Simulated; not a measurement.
**FH₃MgOSi: one molecule under many settings**

Aim: run FH₃MgOSi under a spread of inputs, and see what each costs and gives.

The runs use an electronic-structure code, Gaussian basis; the settings change from run to run.

### Step 1. The geometry

The structure was relaxed beforehand with PBE0-D4 in a triple-zeta def2 set.

SMILES `[F][Mg][O][SiH3]`, 7 atoms, charge 0, spin multiplicity 1.

Atoms are counted from 1 here; the program's logs count them from 0.

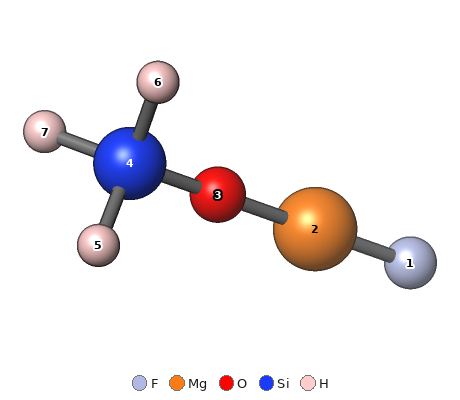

The geometry (fluorine light blue, magnesium orange, oxygen red, silicon blue, hydrogen pink); atoms are numbered from 1 in the order of the file.

### Step 2. B2PLYP/def2-SVPD

Set apart from the defaults: multiplicity 3.

Input file in.yaml:

```yaml
crystal:
  periodic: [false, false, false]
  atoms:
    - {symbol: F, position_ang: [-1.074561, -3.535009, 1.335051]}
    - {symbol: Mg, position_ang: [-0.592019, -1.965470, 0.737792]}
    - {symbol: O, position_ang: [-0.099801, -0.364210, 0.128417]}
    - {symbol: Si, position_ang: [0.345452, 1.086089, -0.423534]}
    - {symbol: H, position_ang: [-0.717304, 1.685521, -1.281960]}
    - {symbol: H, position_ang: [0.609399, 2.032243, 0.699311]}
    - {symbol: H, position_ang: [1.590134, 0.992835, -1.240678]}
basis:
  gaussian: {orbitals: def2-SVPD}
magnetization: {spin_polarized: true, initial_magnetization: 2}
hamiltonian: {xc: {name: B2PLYP}}
```

The run is started by

```bash
dft run in.yaml --threads 2 --pin off --events-out ev --progress --plain --max-ram 32768MiB --backend cpu
```

What it wrote:

```text
Functional definition: B2PLYP
  name "B2PLYP"
  cite "Grimme, J. Chem. Phys. 124, 034108 (2006) doi:10.1063/1.2148954"
  cite "Becke, Phys. Rev. A 38, 3098 (1988) doi:10.1103/PhysRevA.38.3098"
  cite "Lee, Yang & Parr, Phys. Rev. B 37, 785 (1988) doi:10.1103/PhysRevB.37.785"
  parameter a = 0.53
  parameter c = 0.27
  exchange = (1 - a)*b88_x + a*exact_x
  correlation = (1 - c)*lyp_c + c*(mp2_os + mp2_ss)
1069 factors; integrals over basis functions are off by at most 8.4e-4 eV
mean field evaluation 1: about -18101.2625 eV, gradient 4.6e1 eV
mean field evaluation 2: about -18101.2933 eV, gradient 4.6e1 eV
mean field evaluation 4: about -18108.5054 eV, gradient 2.0e1 eV
mean field evaluation 8: about -18110.6802 eV, gradient 1.3e0 eV
mean field evaluation 16: about -18110.7476 eV, gradient 4.0e-3 eV
mean field evaluation 32: about -18110.7477 eV, gradient 5.7e-5 eV
mean field evaluation 64: about -18110.7477 eV, gradient 7.0e-3 eV
mean field evaluation 96: about -18110.7476 eV, gradient 9.5e-2 eV
mean field evaluation 128: about -18096.1153 eV, gradient 3.9e1 eV
mean field evaluation 160: about -18110.7477 eV, gradient 1.0e-2 eV
mean field evaluation 192: about -18110.7477 eV, gradient 7.8e-5 eV
mean field -18110.74769236 eV, -665.5577017885 hartree, gradient 2.9e-10 eV, S^2 2.010551; 6 other end points of the search recorded, 0 dependent functions left out
8 core orbitals not correlated: weight in the atoms' cores, before any rotation towards them, 1.000 or more for the frozen orbitals, at most 0.000 for the correlated occupied ones
reference -18110.74786950 eV, -665.5577082983 hartree; 16, 14 occupied and 91, 93 virtual orbitals, 1069 factors
second order -16.87242879 eV of doubles, -0.00000000 eV of singles
Total energy: -18115.30342527 eV, -665.7251218850 hartree
```

It took 4.3 min on 2 threads, shared host; peak memory 0.52 GiB.

⟨S²⟩ 2.011.

### Step 3. revPBE/cc-pVTZ

This run has charge +1, multiplicity 2, restricted open-shell orbitals, a point charge of 2.00 e beside it, D3(BJ) with three-body dispersion.

Changes to in.yaml since step 2:

```diff
@@ -11,4 +11,6 @@
 basis:
-  gaussian: {orbitals: def2-SVPD}
-magnetization: {spin_polarized: true, initial_magnetization: 2}
-hamiltonian: {xc: {name: B2PLYP}}
+  gaussian: {orbitals: cc-pVTZ, point_charges: [{charge: 2.00, position_ang: [5.068, 0.657, -0.481]}]}
+total_charge: 1
+magnetization: {spin_polarized: false, initial_magnetization: 1}
+hamiltonian: {xc: {name: revPBE}, dispersion: d3bjatm}
+output: {forces: true}
```

The command is unchanged.

What it wrote (excerpt; [...] marks lines left out):

```text
Functional definition: revPBE
  name "revPBE"
  cite "Zhang & Yang, Phys. Rev. Lett. 80, 890 (1998) doi:10.1103/PhysRevLett.80.890"
  cite "Perdew, Burke & Ernzerhof, Phys. Rev. Lett. 77, 3865 (1996) doi:10.1103/PhysRevLett.77.3865"
[...]
1042 factors; their error is unknown
[...]
mean field -18121.72082949 eV, -665.9609571401 hartree, gradient 2.0e-6 eV, S^2 0.750000; 10 other end points of the search recorded, 0 dependent functions left out
[...]
reference -18121.72091566 eV, -665.9609603070 hartree; 23, 22 occupied and 147, 148 virtual orbitals, 1042 factors
Total energy: -18121.98236752 eV, -665.9705684854 hartree
Atom 0 at    -1.074561    -3.535009     1.335051 Å, force    -0.252082    -1.246579     0.471245 eV/Å
Atom 1 at    -0.592019    -1.965470     0.737792 Å, force    -0.839000    -0.586517     0.234822 eV/Å
Atom 2 at    -0.099801    -0.364210     0.128417 Å, force     0.535525     0.906289    -0.261167 eV/Å
Atom 3 at     0.345452     1.086089    -0.423534 Å, force     0.125995     0.342938    -0.407005 eV/Å
Atom 4 at    -0.717304     1.685521    -1.281960 Å, force    -0.515418     0.264683    -0.243869 eV/Å
Atom 5 at     0.609399     2.032243     0.699311 Å, force    -0.107194     0.303253     0.451554 eV/Å
Atom 6 at     1.590134     0.992835    -1.240678 Å, force     0.551892    -0.138449    -0.078991 eV/Å
Dipole moment:    -0.472732     0.200209     0.023452 e Å
```

Wall time 54 s (2 threads, shared host); peak memory 0.44 GiB.

Largest force 1.356 eV/Å.

### Step 4. B97M-V/def2-SVPD

Options: atoms shaken by 0.15 Å.

Input file in.yaml:

```yaml
crystal:
  periodic: [false, false, false]
  atoms:
    - {symbol: F, position_ang: [-1.045487, -3.524331, 1.480705]}
    - {symbol: Mg, position_ang: [-0.590773, -1.792683, 0.675512]}
    - {symbol: O, position_ang: [-0.162027, -0.458653, -0.108699]}
    - {symbol: Si, position_ang: [0.412706, 1.097527, -0.225773]}
    - {symbol: H, position_ang: [-0.826504, 1.517200, -1.202933]}
    - {symbol: H, position_ang: [0.661063, 2.081221, 0.758375]}
    - {symbol: H, position_ang: [1.486490, 1.012419, -1.089159]}
basis:
  gaussian: {orbitals: def2-SVPD}
hamiltonian: {xc: {name: B97M-V}}
```

The command is unchanged.

What it wrote (excerpt; [...] marks lines left out):

```text
Functional definition: B97M-V
  name "B97M-V"
  cite "Mardirossian & Head-Gordon, J. Chem. Phys. 142, 074111 (2015) doi:10.1063/1.4907719"
  cite "Becke, J. Chem. Phys. 107, 8554 (1997) doi:10.1063/1.475007"
  cite "Vydrov & Van Voorhis, J. Chem. Phys. 133, 244103 (2010) doi:10.1063/1.3521275"
  # Of w^i u^j: cxij and so on, Table III.
[...]
  gx(w, u) = cx00 + cx01*u + cx02*u^2 + (cx10 + cx11*u)*w
  gss(w, u) = css00 + css02*u^2 + css10*w + (css32*w^3 + css42*w^4)*u^2
  gos(w, u) = cos00 + cos01*u + cos03*u^3 + cos10*w + cos32*w^3*u^2
[...]
      + integral(e_c_pw_mod_opposite_spin*gos(b97_w_opposite, b97_u_opposite)) + vv10(b, c)
998 factors; their error is unknown
[...]
mean field -18124.20116748 eV, -666.0521078801 hartree, gradient 1.3e-5 eV, S^2 0.000000; 0 other end points of the search recorded, 0 dependent functions left out
reference -18124.20126097 eV, -666.0521113158 hartree; 23, 23 occupied and 92, 92 virtual orbitals, 998 factors
Total energy: -18124.20126097 eV, -666.0521113158 hartree
```

It took 11 s on 2 threads, shared host.

### Step 5. HF/cc-pVTZ

Set apart from the defaults: unrestricted orbitals, atoms shaken by 0.08 Å.

Input file in.yaml:

```yaml
crystal:
  periodic: [false, false, false]
  atoms:
    - {symbol: F, position_ang: [-1.081190, -3.490195, 1.167968]}
    - {symbol: Mg, position_ang: [-0.641423, -1.958055, 0.608717]}
    - {symbol: O, position_ang: [0.005827, -0.312601, 0.108647]}
    - {symbol: Si, position_ang: [0.259037, 1.061666, -0.379501]}
    - {symbol: H, position_ang: [-0.820533, 1.614618, -1.266358]}
    - {symbol: H, position_ang: [0.549898, 1.953157, 0.652819]}
    - {symbol: H, position_ang: [1.555256, 0.854982, -1.335597]}
basis:
  gaussian: {orbitals: cc-pVTZ}
magnetization: {spin_polarized: true, initial_magnetization: 0}
hamiltonian: {xc: {name: HF}}
output: {forces: true}
```

The command is unchanged.

What it wrote (excerpt; [...] marks lines left out):

```text
Functional definition: HF
  name "HF"
  cite "Fock, Z. Phys. 61, 126 (1930) doi:10.1007/BF01340294"
  parent pbe
[...]
1281 factors; their error is unknown
[...]
mean field -18090.49362518 eV, -664.8133785484 hartree, gradient 5.8e-6 eV, S^2 0.000000; 0 other end points of the search recorded, 0 dependent functions left out
[...]
reference -18090.49362518 eV, -664.8133785484 hartree; 23, 23 occupied and 147, 147 virtual orbitals, 1281 factors
Total energy: -18090.49362518 eV, -664.8133785484 hartree
Atom 0 at    -1.081190    -3.490195     1.167968 Å, force    -0.359175    -1.038796     0.354715 eV/Å
Atom 1 at    -0.641423    -1.958055     0.608717 Å, force     0.806530     1.867800    -0.588628 eV/Å
Atom 2 at     0.005827    -0.312601     0.108647 Å, force    -2.284513    -7.004745     2.786511 eV/Å
Atom 3 at     0.259037     1.061666    -0.379501 Å, force     2.618915     3.781867    -5.090400 eV/Å
Atom 4 at    -0.820533     1.614618    -1.266358 Å, force     0.096189     0.044578     0.281217 eV/Å
Atom 5 at     0.549898     1.953157     0.652819 Å, force     0.364451     1.499230     1.358412 eV/Å
Atom 6 at     1.555256     0.854982    -1.335597 Å, force    -1.242396     0.850066     0.898173 eV/Å
Dipole moment:    -0.257111    -0.114180     0.119887 e Å
```

Run time: 7 s. Hardware: 2 threads, shared host; peak memory 0.47 GiB.

Largest force 7.877 eV/Å, dipole 1.47 D, ⟨S²⟩ 0.000.

### Step 6. SPW92/def2-TZVP

Set apart from the defaults: high accuracy.

Input file in.yaml:

```yaml
crystal:
  periodic: [false, false, false]
  atoms:
    - {symbol: F, position_ang: [-1.074561, -3.535009, 1.335051]}
    - {symbol: Mg, position_ang: [-0.592019, -1.965470, 0.737792]}
    - {symbol: O, position_ang: [-0.099801, -0.364210, 0.128417]}
    - {symbol: Si, position_ang: [0.345452, 1.086089, -0.423534]}
    - {symbol: H, position_ang: [-0.717304, 1.685521, -1.281960]}
    - {symbol: H, position_ang: [0.609399, 2.032243, 0.699311]}
    - {symbol: H, position_ang: [1.590134, 0.992835, -1.240678]}
basis:
  gaussian: {orbitals: def2-TZVP}
hamiltonian: {xc: {name: SPW92}}
accuracy: high
output: {forces: true}
```

Same command.

What it wrote (excerpt; [...] marks lines left out):

```text
Functional definition: SPW92
  name "SPW92"
  cite "Dirac, Proc. Camb. Phil. Soc. 26, 376 (1930) doi:10.1017/S0305004100016108"
  cite "Slater, Phys. Rev. 81, 385 (1951) doi:10.1103/PhysRev.81.385"
  cite "Perdew & Wang, Phys. Rev. B 45, 13244 (1992) doi:10.1103/PhysRevB.45.13244"
[...]
2579 factors; integrals over basis functions are off by at most 1.8e-8 eV
[...]
mean field -18051.34909091 eV, -663.3748434471 hartree, gradient 3.5e-8 eV, S^2 0.000000; 0 other end points of the search recorded, 0 dependent functions left out
[...]
reference -18051.34909546 eV, -663.3748436143 hartree; 23, 23 occupied and 126, 126 virtual orbitals, 2579 factors
Total energy: -18051.34909546 eV, -663.3748436143 hartree
Atom 0 at    -1.074561    -3.535009     1.335051 Å, force     0.028790     0.093521    -0.035573 eV/Å
Atom 1 at    -0.592019    -1.965470     0.737792 Å, force     0.016470     0.053691    -0.020462 eV/Å
Atom 2 at    -0.099801    -0.364210     0.128417 Å, force    -0.055184    -0.179442     0.068299 eV/Å
Atom 3 at     0.345452     1.086089    -0.423534 Å, force    -0.029395    -0.095813     0.036458 eV/Å
Atom 4 at    -0.717304     1.685521    -1.281960 Å, force    -0.120985     0.055457    -0.090872 eV/Å
Atom 5 at     0.609399     2.032243     0.699311 Å, force     0.025862     0.093837     0.128466 eV/Å
Atom 6 at     1.590134     0.992835    -1.240678 Å, force     0.134442    -0.021251    -0.086315 eV/Å
Dipole moment:     0.010101     0.032592    -0.012372 e Å
```

Wall time 12 s (2 threads, shared host); peak memory 0.45 GiB.

Largest force 0.200 eV/Å, dipole 0.17 D.

[end of part 1 of 2]
